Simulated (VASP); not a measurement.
# Atomic motion in the optical modes of BaNi₂As₂

BaNi₂As₂, tetragonal, space group I4/mmm (No. 139). Drawn is one of the zone-centre modes. The arrows give direction and relative size of each atom's displacement. Modes computed with PBEsol in VASP (10 × 10 × 10 k-points), at the computed lattice constants.

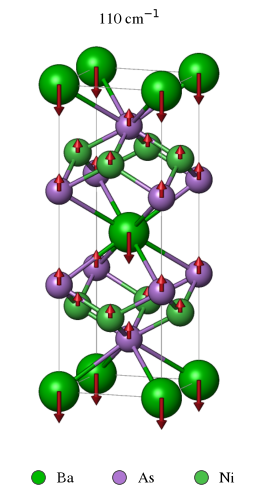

The mode at 110 cm⁻¹: Ba has 66 % of the kinetic energy.

The run is spin-polarised.

Cost of the run (VASP, finite displacements, PBEsol, spin-polarised, BaNi2As2, 5 atoms, k-mesh 10×10×10, cutoff 450 eV): 13 min of wall time on 8 MPI ranks of Intel Xeon Platinum 8488C (Sapphire Rapids), shared host.
